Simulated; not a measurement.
**ClH₄NbO₄: one molecule under many settings**

Aim: run ClH₄NbO₄ under a spread of inputs, and see what each costs and gives.

The runs use an electronic-structure code, Gaussian basis; the settings change from run to run.

## 1. The relaxed structure

The geometry comes from an earlier relaxation with PBE0-D4 in a triple-zeta def2 set; it is a stationary point, not always the lowest conformer. Nb takes a core potential in def2 sets; no spin-orbit term is included.

SMILES `[OH][Nb]([OH])([OH])([OH])[Cl]`, 10 atoms, charge 0, spin multiplicity 1.

Atoms are counted from 1 here; the program's logs count them from 0.

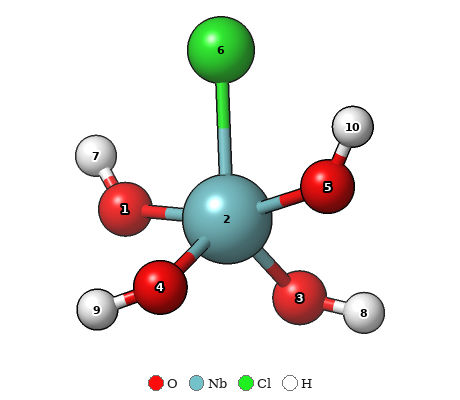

The geometry (oxygen red, niobium teal, chlorine green, hydrogen white); atoms are numbered from 1 in the order of the file.

Geometry (Å):

```
O    -1.55613   -0.89603   -0.54280
Nb    0.02032   -0.03549    0.03882
O     1.11431   -1.55833   -0.12709
O    -0.57113    0.22222    1.80713
O     1.45294    1.18813    0.15925
Cl   -0.55762    1.41880   -1.80135
H    -2.15822   -0.70237   -1.26322
H     2.07031   -1.51116   -0.03992
H    -1.39974   -0.14548    2.12646
H     1.66816    1.96851   -0.35428
```

## 2. RPBE/def2-mTZVPP

Options: D4 dispersion.

Input file in.yaml:

```yaml
crystal:
  periodic: [false, false, false]
  atoms:
    - {symbol: O, position_ang: [-1.556127, -0.896031, -0.542798]}
    - {symbol: Nb, position_ang: [0.020319, -0.035487, 0.038823]}
    - {symbol: O, position_ang: [1.114305, -1.558326, -0.127094]}
    - {symbol: O, position_ang: [-0.571131, 0.222220, 1.807130]}
    - {symbol: O, position_ang: [1.452944, 1.188128, 0.159248]}
    - {symbol: Cl, position_ang: [-0.557619, 1.418804, -1.801348]}
    - {symbol: H, position_ang: [-2.158224, -0.702374, -1.263216]}
    - {symbol: H, position_ang: [2.070312, -1.511158, -0.039921]}
    - {symbol: H, position_ang: [-1.399742, -0.145484, 2.126457]}
    - {symbol: H, position_ang: [1.668163, 1.968510, -0.354280]}
basis:
  gaussian: {orbitals: def2-mTZVPP}
hamiltonian: {xc: {name: RPBE}, dispersion: d4}
output: {forces: true}
```

The run is started by

```console
dft run in.yaml --threads 4 --pin off --events-out ev --progress --plain --max-ram 11315MiB
```

What it wrote (excerpt; [...] marks lines left out):

```text
Functional definition: RPBE
  name "RPBE"
  cite "Hammer, Hansen & Nørskov, Phys. Rev. B 59, 7413 (1999) doi:10.1103/PhysRevB.59.7413"
  cite "Perdew, Burke & Ernzerhof, Phys. Rev. Lett. 77, 3865 (1996) doi:10.1103/PhysRevLett.77.3865"
[...]
1403 factors; their error is unknown
[...]
mean field -22336.69392745 eV, -820.8583614790 hartree, gradient 8.1e-5 eV, S^2 0.000000; 0 other end points of the search recorded, 0 dependent functions left out
[...]
reference -22336.69401664 eV, -820.8583647564 hartree; 33, 33 occupied and 143, 143 virtual orbitals, 1403 factors
Total energy: -22337.44829097 eV, -820.8860838267 hartree
Atom 0 at    -1.556127    -0.896031    -0.542798 Å, force    -0.621153    -0.734032     0.094775 eV/Å
Atom 1 at     0.020319    -0.035487     0.038823 Å, force    -0.120968     0.304499    -0.385863 eV/Å
Atom 2 at     1.114305    -1.558326    -0.127094 Å, force     0.134590    -1.085502    -0.154248 eV/Å
Atom 3 at    -0.571131     0.222220     1.807130 Å, force     0.136780     0.402289     1.019831 eV/Å
Atom 4 at     1.452944     1.188128     0.159248 Å, force     0.795809     0.294074     0.462304 eV/Å
Atom 5 at    -0.557619     1.418804    -1.801348 Å, force    -0.138497     0.348827    -0.441565 eV/Å
Atom 6 at    -2.158224    -0.702374    -1.263216 Å, force    -0.357939     0.168752    -0.463259 eV/Å
Atom 7 at     2.070312    -1.511158    -0.039921 Å, force     0.574367     0.043482     0.050602 eV/Å
Atom 8 at    -1.399742    -0.145484     2.126457 Å, force    -0.502710    -0.223614     0.177522 eV/Å
Atom 9 at     1.668163     1.968510    -0.354280 Å, force     0.099722     0.481225    -0.360101 eV/Å
Dipole moment:     0.069540    -0.175358     0.221818 e Å
```

Run time: 2.3 s. Hardware: 4 threads of Arm Neoverse V2, shared host.

Largest force 1.105 eV/Å, dipole 1.40 D.

## 3. wB97M-V/def2-mTZVPP

Options: a point charge of 2.00 e beside it.

Changes to in.yaml since step 2:

```diff
@@ -14,4 +14,4 @@
 basis:
-  gaussian: {orbitals: def2-mTZVPP}
-hamiltonian: {xc: {name: RPBE}, dispersion: d4}
+  gaussian: {orbitals: def2-mTZVPP, point_charges: [{charge: 2.00, position_ang: [4.740, -0.920, 0.112]}]}
+hamiltonian: {xc: {name: wB97M-V}}
 output: {forces: true}
```

Launched as before.

What it wrote (excerpt; [...] marks lines left out):

```text
Functional definition: wB97M-V
  name "wB97M-V"
  cite "Mardirossian & Head-Gordon, J. Chem. Phys. 144, 214110 (2016) doi:10.1063/1.4952647"
  cite "Becke, J. Chem. Phys. 107, 8554 (1997) doi:10.1063/1.475007"
  cite "Vydrov & Van Voorhis, J. Chem. Phys. 133, 244103 (2010) doi:10.1063/1.3521275"
  # Of w^i u^j: cxij and so on, Table III.
[...]
  gx(w, u) = 1 - cx + cx01*u + cx10*w
  gss(w, u) = css00 + css04*u^4 + css10*w + css20*w^2 + css43*w^4*u^3
  gos(w, u) = cos00 + cos10*w + (cos20 + cos21*u)*w^2 + (cos60 + cos61*u)*w^6
[...]
      + integral(e_c_pw_mod_opposite_spin*gos(b97_w_opposite, b97_u_opposite)) + vv10(b, c)
1438 factors; their error is unknown
456 factors; integrals over basis functions are off by at most 1.0e-5 eV
[...]
Atom 0 at    -1.556127    -0.896031    -0.542798 Å, force     0.782270     0.072814     0.358853 eV/Å
Atom 1 at     0.020319    -0.035487     0.038823 Å, force    -3.964401     0.989279    -0.128511 eV/Å
Atom 2 at     1.114305    -1.558326    -0.127094 Å, force     1.855975    -1.659665    -0.187734 eV/Å
Atom 3 at    -0.571131     0.222220     1.807130 Å, force     0.571290     0.037179    -0.331528 eV/Å
Atom 4 at     1.452944     1.188128     0.159248 Å, force     2.161689     0.287608     0.221489 eV/Å
Atom 5 at    -0.557619     1.418804    -1.801348 Å, force     0.263993    -0.132231     0.249471 eV/Å
Atom 6 at    -2.158224    -0.702374    -1.263216 Å, force    -0.312149    -0.008305    -0.268821 eV/Å
Atom 7 at     2.070312    -1.511158    -0.039921 Å, force    -0.399564    -0.140198    -0.000946 eV/Å
Atom 8 at    -1.399742    -0.145484     2.126457 Å, force    -0.352201    -0.045092     0.191557 eV/Å
Atom 9 at     1.668163     1.968510    -0.354280 Å, force    -0.311900     0.327780    -0.132072 eV/Å
Dipole moment:    -0.898659     0.048068     0.111308 e Å
```

Run time: 12 s. Hardware: 4 threads of Arm Neoverse V2, shared host; peak memory 0.73 GiB.

Largest force 4.088 eV/Å, dipole 4.36 D.

## 4. B97/ANO-RCC-VTZP

Set apart from the defaults: multiplicity 3, restricted open-shell orbitals, a grid of angular degree 23.

Changes to in.yaml since step 3:

```diff
@@ -14,4 +14,4 @@
 basis:
-  gaussian: {orbitals: def2-mTZVPP, point_charges: [{charge: 2.00, position_ang: [4.740, -0.920, 0.112]}]}
-hamiltonian: {xc: {name: wB97M-V}}
-output: {forces: true}
+  gaussian: {orbitals: ANO-RCC-VTZP, final_grid: {core_spheres: 8, valence_spheres: 7, degree: 23}}
+magnetization: {spin_polarized: false, initial_magnetization: 2}
+hamiltonian: {xc: {name: B97}}
```

The command is unchanged.

What it wrote (excerpt; [...] marks lines left out):

```text
Functional definition: B97
  name "B97"
  cite "Becke, J. Chem. Phys. 107, 8554 (1997) doi:10.1063/1.475007"
[...]
      + integral(e_c_pw_opposite_spin*poly(b97_u_opposite, cos0, cos1, cos2))
2133 factors; their error is unknown
[...]
mean field -124751.81187750 eV, -4584.5445266830 hartree, gradient 1.1e-5 eV, S^2 2.000000; 10 other end points of the search recorded, 0 dependent functions left out
reference -124751.81193827 eV, -4584.5445289161 hartree; 48, 46 occupied and 230, 232 virtual orbitals, 2133 factors
Total energy: -124751.81193827 eV, -4584.5445289161 hartree
Relativity: scalar
```

Wall time 1.7 min (4 threads of Arm Neoverse V2, shared host); peak memory 2.6 GiB.

## 5. r2SCAN50/cc-pVTZ-DK

Set apart from the defaults: charge -1, multiplicity 2, atoms shaken by 0.03 Å, high accuracy.

Input file in.yaml:

```yaml
crystal:
  periodic: [false, false, false]
  atoms:
    - {symbol: O, position_ang: [-1.543583, -0.868290, -0.519271]}
    - {symbol: Nb, position_ang: [-0.009304, -0.088834, 0.090595]}
    - {symbol: O, position_ang: [1.174399, -1.520390, -0.106131]}
    - {symbol: O, position_ang: [-0.565773, 0.192751, 1.769867]}
    - {symbol: O, position_ang: [1.479685, 1.148860, 0.186247]}
    - {symbol: Cl, position_ang: [-0.522602, 1.448158, -1.821417]}
    - {symbol: H, position_ang: [-2.150033, -0.724078, -1.241341]}
    - {symbol: H, position_ang: [2.061678, -1.519304, -0.106194]}
    - {symbol: H, position_ang: [-1.403504, -0.179539, 2.113450]}
    - {symbol: H, position_ang: [1.701368, 1.959210, -0.341720]}
basis:
  gaussian: {orbitals: cc-pVTZ-DK}
total_charge: -1
magnetization: {spin_polarized: true, initial_magnetization: 1}
hamiltonian: {xc: {name: r2SCAN50}}
accuracy: high
```

Launched as before.

What it wrote (excerpt; [...] marks lines left out):

```text
Functional definition: r2SCAN50
  name "r2SCAN50"
  cite "Bursch, Neugebauer, Ehlert & Grimme, J. Chem. Phys. 156, 134105 (2022) doi:10.1063/5.0086040"
  cite "Furness, Kaplan, Ning, Perdew & Sun, J. Phys. Chem. Lett. 11, 8208 (2020) doi:10.1021/acs.jpclett.0c02405"
  cite "Furness, Kaplan, Ning, Perdew & Sun, J. Phys. Chem. Lett. 11, 9248 (2020) doi:10.1021/acs.jpclett.0c03077"
  parent r2scan
[...]
5066 factors; integrals over basis functions are off by at most 2.3e-8 eV
[...]
mean field -124754.31327981 eV, -4584.6364515223 hartree, gradient 4.8e-8 eV, S^2 0.753623; 6 other end points of the search recorded, 0 dependent functions left out
reference -124754.31329210 eV, -4584.6364519741 hartree; 48, 47 occupied and 239, 240 virtual orbitals, 5066 factors
Total energy: -124754.31329210 eV, -4584.6364519741 hartree
Relativity: scalar
```

Run time: 2.7 min. Hardware: 4 threads of Arm Neoverse V2, shared host; peak memory 3.9 GiB.

⟨S²⟩ 0.754.

## 6. BLYP/def2-TZVPD

This run has relativity set to scalar.

Input file in.yaml:

```yaml
crystal:
  periodic: [false, false, false]
  atoms:
    - {symbol: O, position_ang: [-1.556127, -0.896031, -0.542798]}
    - {symbol: Nb, position_ang: [0.020319, -0.035487, 0.038823]}
    - {symbol: O, position_ang: [1.114305, -1.558326, -0.127094]}
    - {symbol: O, position_ang: [-0.571131, 0.222220, 1.807130]}
    - {symbol: O, position_ang: [1.452944, 1.188128, 0.159248]}
    - {symbol: Cl, position_ang: [-0.557619, 1.418804, -1.801348]}
    - {symbol: H, position_ang: [-2.158224, -0.702374, -1.263216]}
    - {symbol: H, position_ang: [2.070312, -1.511158, -0.039921]}
    - {symbol: H, position_ang: [-1.399742, -0.145484, 2.126457]}
    - {symbol: H, position_ang: [1.668163, 1.968510, -0.354280]}
basis:
  gaussian: {orbitals: def2-TZVPD}
hamiltonian: {xc: {name: BLYP}, pseudopotentials: {relativity: scalar}}
```

The command is unchanged.

What it wrote:

```text
Functional definition: BLYP
  name "BLYP"
  cite "Becke, Phys. Rev. A 38, 3098 (1988) doi:10.1103/PhysRevA.38.3098"
  cite "Lee, Yang & Parr, Phys. Rev. B 37, 785 (1988) doi:10.1103/PhysRevB.37.785"
  parameter beta = 0.0042
  parameter a = 0.04918
  parameter b = 0.132
  parameter c = 0.2533
  parameter d = 0.349
  exchange = b88_x(beta = beta)
  correlation = lyp_c(a = a, b = b, c = c, d = d)
1538 factors; their error is unknown
mean field evaluation 1: about -22345.8954 eV, gradient 1.4e2 eV
mean field evaluation 2: about -21998.3826 eV, gradient 4.0e2 eV
mean field evaluation 4: about -22368.4054 eV, gradient 5.9e1 eV
mean field evaluation 8: about -22375.9396 eV, gradient 1.1e0 eV
mean field evaluation 16: about -22375.9257 eV, gradient 1.1e-2 eV
mean field -22375.92571831 eV, -822.3001032008 hartree, gradient 6.5e-5 eV, S^2 0.000000; 0 other end points of the search recorded, 0 dependent functions left out
reference -22375.92616030 eV, -822.3001194435 hartree; 33, 33 occupied and 249, 249 virtual orbitals, 1538 factors
Total energy: -22375.92616030 eV, -822.3001194435 hartree
Relativity: scalar
```

Wall time 4.3 s (4 threads of Arm Neoverse V2, shared host).

(Part 1 of 2 ends here.)
